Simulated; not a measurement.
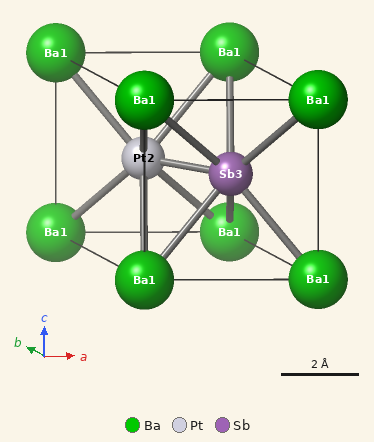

*The input geometry (ball-and-stick view of the cell of the calculation, seen at an oblique angle; atoms are numbered from 1 in the order of the input). An atom can appear more than once, as a periodic image.*

Near neighbours in the periodic cell (some may lie outside the picture): Ba has 6 Pt at 3.63 Å and 6 Sb at 3.63 Å; Pt has 6 Ba at 3.63 Å and 3 Sb at 2.64 Å; Sb has 6 Ba at 3.63 Å and 3 Pt at 2.64 Å.

# BaSbPt: single-point calculation

The run: single-point calculation of BaSbPt (3 atoms in the cell). Method and program: DFT PBE, scalar-relativistic, plane waves, PAW, no spin polarisation.

The structure derives from a Materials Project entry. It belongs to a series of runs on one base structure; here: bands on a fine mesh, Fermi surface. Figures and captions count atoms from 1; the log counts them from 0 in places.

## Input file
```yaml
crystal:
  lattice:
    - [4.5679977395, 0.0, 0.0]
    - [-2.2839988697, 3.9560020868, 0.0]
    - [0.0, 0.0, 4.9864067936]
  atoms:
    - { symbol: Ba, position: [0.0, 0.0, 0.0] }
    - { symbol: Pt, position: [0.3333333333, 0.6666666667, 0.5] }
    - { symbol: Sb, position: [0.6666666667, 0.3333333333, 0.5] }
basis:
  ecutwfc: 420
  ecutrho_ratio: 4
kpoints:
  mp_grid: { grid: [8, 8, 8] }
hamiltonian:
  xc: pbe
scf:
  occupations: { method: gaussian, width: 0.05 }
output:
  forces: true
  stress: true
  eigenvalues: true
  eigenstates:
    nscf_kmesh: { grid: [16, 16, 12] }
    de_dk: true
    e_range: [-2.5, 2.5]
  write_density: true
  write_potential: true
  elf: true
  volumetric_format: npy
```

Launched with:
```bash
dft run input.yaml --threads 4 --pin off --max-ram 9216MiB --backend cpu --events-out ev --progress --plain --runs-dir out
```

## Output
```
Engine: dft, aarch64-unknown-linux-gnu
Pseudopotentials: kind: paw
Pseudopotential: Ba, paw, valence charge 10, recommended cutoff 420 eV (normal), Ba.paw
Pseudopotential: Pt, paw, valence charge 18, recommended cutoff 420 eV (normal), Pt.paw
Pseudopotential: Sb, paw, valence charge 15, recommended cutoff 420 eV (normal), Sb.paw
Functional definition: PBE
  parameter kappa = 0.804
  parameter beta = 0.06672455060314922
  exchange = pbe_x(kappa = kappa, mu = beta*pi^2/3)
  correlation = pbe_c(beta = beta)
Crystal: 3 atoms, lattice volume = 90.109 Å³
Basis set: ecut = 420 eV, 1787 PW (Γ), exchange–correlation on 64×64×72 points (8 copies of the dense FFT grid, shifted against one another)
Bands: 26, of which v1, the nominal top of the filled ones, is band 22 counted from 1 (21 counted from 0)
Symmetry: 12 space group operations
Space group: P-6m2 (ITA 187), of the structure as read, at distance tolerance 4.5e-5 Å
k-points: 50 of 512 (time reversal used)
Non-local potential: Ba, projectors of the file, l = 0: 3, l = 1: 2, l = 2: 2, l = 3: 2
Non-local potential: Pt, projectors of the file, l = 0: 3, l = 1: 2, l = 2: 2, l = 3: 1
Non-local potential: Sb, projectors of the file, l = 0: 2, l = 1: 2, l = 2: 2, l = 3: 2
PAW form: soft (Blöchl's): semilocal exchange-correlation on the pseudo side does not see the compensation charge
PAW one-centre angular grid: Ba, 194 points (default); XC on 64 Gauss nodes
PAW one-centre angular grid: Pt, 590 points (default); XC on 64 Gauss nodes
PAW one-centre angular grid: Sb, 590 points (default); XC on 64 Gauss nodes
Initial density: superposition of atomic densities (neutral atoms: chi_scale 0, normalization atom), corrected by the library's trained network
Initial wavefunctions: pseudopotential atomic-orbital guess
Functional: x = pbe(κ = 0.804, μ = 0.2195149727645171), c = pbe(β = 0.06672455060314922)
SCF iter   1: F=—  HF=-24959.897136 eV  |F-HF|=—  |Δ(HF+E_count)|=         —  Δρ=3.64e-3  dr2=1.70e-2  ethr=1.77e-3  ⟨swp⟩=7.9  Hψ=6604  notcnv=0
preconditioner: auto → Kerker (q_TF=auto, 2.412 Å⁻¹)  [metal: Δε(μ)=0.009 eV  Ē_g=8.767 eV  σ=0.050 eV  W_gap=0.10  n_scr=20 (ndim 8)  ℏωp=18.8 eV  f_vac=0.000  D(μ)=2.66/eV (n_scr^D=20)]
SCF iter   2: F=—  HF=-24959.895540 eV  |F-HF|=—  |Δ(HF+E_count)|=   1.60e-3  Δρ=2.02e-3  dr2=6.17e-3  ethr=3.96e-5  ⟨swp⟩=2.4  Hψ=2669  notcnv=0  defer=1
SCF iter   3: F=—  HF=-24959.894717 eV  |F-HF|=—  |Δ(HF+E_count)|=   8.23e-4  Δρ=1.03e-3  dr2=2.87e-3  ethr=1.43e-5  ⟨swp⟩=1.1  Hψ=1280  notcnv=0  defer=1
SCF iter   4: F=—  HF=-24959.894125 eV  |F-HF|=—  |Δ(HF+E_count)|=   5.92e-4  Δρ=5.02e-4  dr2=3.82e-4  ethr=6.67e-6  ⟨swp⟩=2.0  Hψ=1739  notcnv=0  defer=1
SCF iter   5: F=—  HF=-24959.894128 eV  |F-HF|=—  |Δ(HF+E_count)|=   3.20e-6  Δρ=1.48e-4  dr2=2.52e-5  ethr=8.89e-7  ⟨swp⟩=2.0  Hψ=2135  notcnv=0  defer=1
SCF iter   6: F=—  HF=-24959.894134 eV  |F-HF|=—  |Δ(HF+E_count)|=   6.08e-6  Δρ=3.25e-5  dr2=9.37e-7  ethr=5.86e-8  ⟨swp⟩=2.5  Hψ=2333  notcnv=0  defer=1
SCF iter   7: F=—  HF=-24959.894151 eV  |F-HF|=—  |Δ(HF+E_count)|=   1.73e-5  Δρ=1.18e-5  dr2=1.85e-7  ethr=2.18e-9  ⟨swp⟩=2.0  Hψ=2217  notcnv=0  defer=1
SCF iter   8: F=—  HF=-24959.894151 eV  |F-HF|=—  |Δ(HF+E_count)|=   1.24e-7  Δρ=3.35e-6  dr2=2.18e-8  ethr=4.29e-10  ⟨swp⟩=2.1  Hψ=2187  notcnv=0  defer=1
SCF iter   9: F=—  HF=-24959.894151 eV  |F-HF|=—  |Δ(HF+E_count)|=   7.42e-9  Δρ=1.67e-6  dr2=5.90e-9  ethr=5.08e-11  ⟨swp⟩=2.1  Hψ=2046  notcnv=0  defer=1
SCF iter  10: F=—  HF=-24959.894151 eV  |F-HF|=—  |Δ(HF+E_count)|=  4.37e-11  Δρ=4.57e-7  dr2=2.63e-10  ethr=1.37e-11  ⟨swp⟩=2.0  Hψ=1846  notcnv=0  defer=1
SCF iter  11: F=—  HF=-24959.894151 eV  |F-HF|=—  |Δ(HF+E_count)|=  2.55e-11  Δρ=9.59e-8  dr2=1.75e-11  ethr=1.00e-12  ⟨swp⟩=2.0  Hψ=2040  notcnv=0  defer=1
SCF iter  12: F=-24959.894151 eV  HF=-24959.894151 eV  |F-HF|=0.00e0  |Δ(HF+E_count)|=  3.64e-12  Δρ=3.63e-8  dr2=1.98e-12  ethr=1.00e-12  ⟨swp⟩=7.9  Hψ=7138  notcnv=0
SCF 1 converged in 12 iterations: F = -24959.894151 eV  dr2 = 1.98e-12
  greatest PAW one-centre occupation: 1.000 electrons in one spin orbital (limit 2), on the Pt atom at site 1 (counted from 0), in its partial waves of l = 0
```

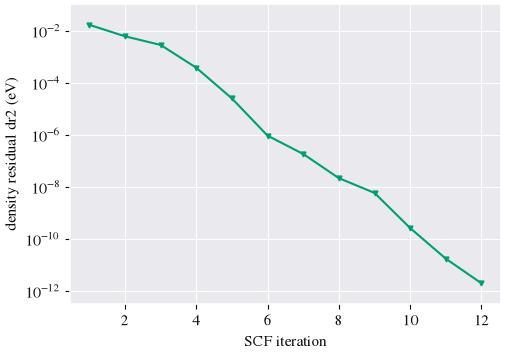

*Convergence of the self-consistent field: density residual dr2 against the SCF iteration.*

The residual falls at every step.

```
NSCF: frozen V_eff on 210 k-points
SCF converged after 12 iterations
Free energy (F): -24959.894151 eV
Harris-Foulkes:  -24959.894151 eV  (|F-HF|=0.00e0)
Internal energy: -24959.890751 eV  (E = F + TS)
E sigma→0 (E₀):  -24959.892451 eV
Entropy (-TS):   -0.003400 eV (-1.133 meV/atom)
Fermi energy:    10.911358 eV
--- Per-component energies (eV) ---
  E_band       = -507.497320
  E_kinetic    = 1016.765813
  E_local      = -4864.435941  (includes V_loc(G=0)·N_el)
  E_nonlocal   = 621.290959
  E_hartree    = 2039.793804
  E_xc         = -569.426636
  E_vxc        = -536.219955  (∫ρ·V_xc dr)
  E_paw        = -19258.296901  (= ΣΔE_a)
  E_vpaw       = -824.486069  (= ΣTr[D̂ρ^β])
  E_aug_tail   = 0.000198  (compensation charges beyond the density's cutoff)
  E_ewald      = -3945.582048
  E_smearing   = -0.003400  (= −TS)
  E_closure    = 0.000000  (closes the sum)
  Σ components = -24959.894151   (vs F -24959.894151, Δ=0.00e0)
--- Forces (eV/Å), atoms counted from 1 ---
  atom   1  Ba    -0.00000000     0.00000000     0.00000000
  atom   2  Pt    -0.00000000     0.00000000     0.00000000
  atom   3  Sb     0.00000000    -0.00000000    -0.00000000
  max |Σ_I F_I| component: 6.71e-17 eV/Å
--- Stress (GPa, compression-positive) ---
        1.121013      -0.000000      -0.000000
       -0.000000       1.121013       0.000000
       -0.000000       0.000000       0.040911
  P = ⅓ Tr σ = 0.7610 GPa (7.610 kbar)
--- Band table (eV; the first three rows and the last of 50) ---
  k-point 0: bands = ["-86.7102", "-41.0528", "-41.0528", "-40.7933", "-17.4271", "-17.4271", "-17.4033", "-17.3976", "-17.3976", "-16.6169", "-1.8430", "-1.7505", "-1.7505", "0.9194", "6.8415", "6.8415", "8.2263", "8.5999", "8.5999", "10.0552", "11.8857", "12.1056", "12.1056", "12.8957", "15.1410", "15.1410"]
  k-point 1: bands = ["-86.7102", "-41.0528", "-41.0528", "-40.7933", "-17.4271", "-17.4271", "-17.4031", "-17.3976", "-17.3976", "-16.6162", "-1.9068", "-1.7485", "-1.7485", "1.0309", "6.8281", "6.8281", "8.2273", "8.5935", "8.5935", "9.7571", "12.0268", "12.1886", "12.1886", "13.1149", "14.8412", "14.8412"]
  k-point 2: bands = ["-86.7102", "-41.0528", "-41.0528", "-40.7933", "-17.4271", "-17.4271", "-17.4027", "-17.3977", "-17.3977", "-16.6143", "-2.0462", "-1.7436", "-1.7436", "1.2921", "6.7971", "6.7971", "8.1720", "8.5742", "8.5742", "9.2641", "12.3745", "12.4348", "12.4348", "13.4999", "14.4657", "14.4657"]
  k-point 49: bands = ["-86.7102", "-41.0533", "-41.0528", "-40.7933", "-17.4340", "-17.4319", "-17.4026", "-17.3978", "-17.3977", "-16.5827", "-2.0203", "-1.9199", "-1.9014", "1.9126", "6.1884", "7.8110", "8.0621", "8.4553", "8.7435", "8.8832", "9.3666", "10.6092", "12.0686", "15.2788", "15.8171", "16.1106"]
--- Fermi surface from the table of eigenstates, both spin states counted (twice the sheets' area in a run without spin) ---
  How far the three rows differ hints at the mesh's error and does not bound it.
  reading                E - E_F (eV)   area (Å⁻²)  resistivity times mean free path along x, y, z (Ω·m²), under one mean free path over the surface
  by tetrahedra               -0.0052       16.789  1.3351e-15  1.3351e-15  6.6930e-15
  by the states' slopes        0.0034       16.268  1.3839e-15  1.3839e-15  6.6126e-15
  on every second point       -0.0070       16.952  1.3337e-15  1.3337e-15  6.1017e-15
```

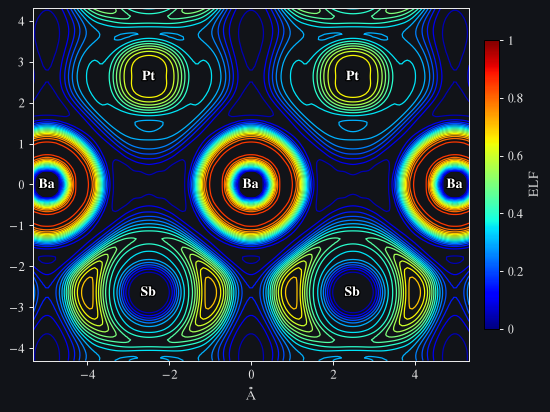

*ELF on the (110) plane of the conventional cell.*

The section cuts through Ba, Pt and Sb sites. Ba–Pt (3.63 Å): the ELF is about 0.10 at the midpoint, which marks a largely ionic contact. The strong features right at Ba and Pt lie inside the PAW spheres (semicore, d or f shells) and say nothing about bonding. The fields are those of the smooth PAW valence density.

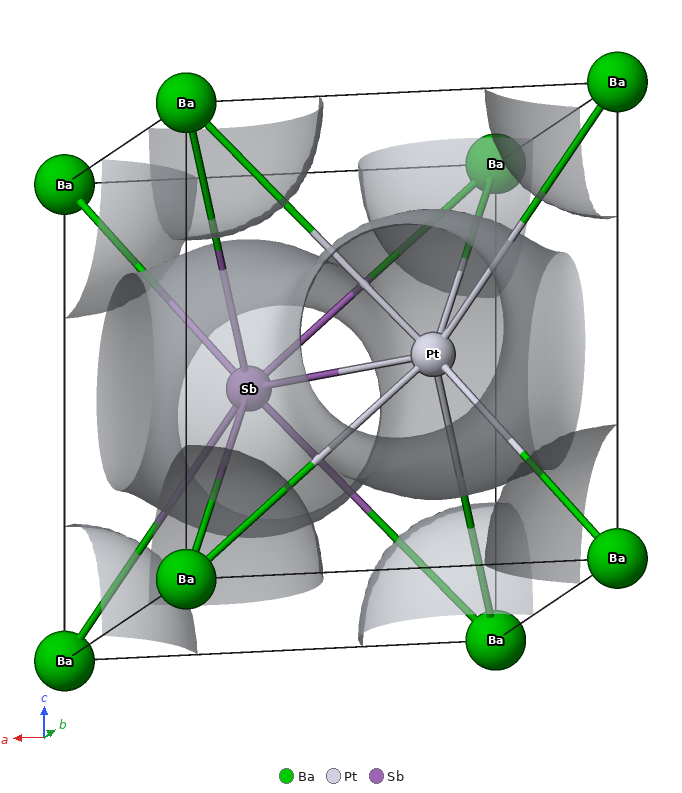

*Isosurface of the valence electron density at 0.15 e/Å³ (grey), seen at an oblique angle. Sticks mark near contacts. The outline is the cell set on symmetry axes.*

At this value the density is joined into sheets; it holds about 90 % of the electrons treated as valence (semicore included). It is pinched off along the Ba–Sb (3.63 Å) and Ba–Pt (3.63 Å) contacts. On the grid the lowest density along these lines, outside the cores, is 0.48 e/Å³ (Sb–Pt, 2.64 Å), 0.1 e/Å³ (Ba–Sb, 3.63 Å) and 0.09 e/Å³ (Ba–Pt, 3.63 Å).

## Key numbers

```tsv
quantity	value
outcome	converged
space group (tolerance 0.01 Å)	P-6m2 (187)
electrons treated	43
free energy	−24959.8942 eV
Fermi energy	10.911 eV
gap on the k-point mesh	none (metallic)
pressure	0.76 GPa
largest force (length of the vector)	under 0.001 eV/Å
hardware	4 threads of Arm Neoverse V1, 24 GiB of memory available, shared host
wall time	16 s (CPU time 63 s)
peak memory	0.58 GiB
```

Spin–orbit coupling is left out, which matters for Pt.
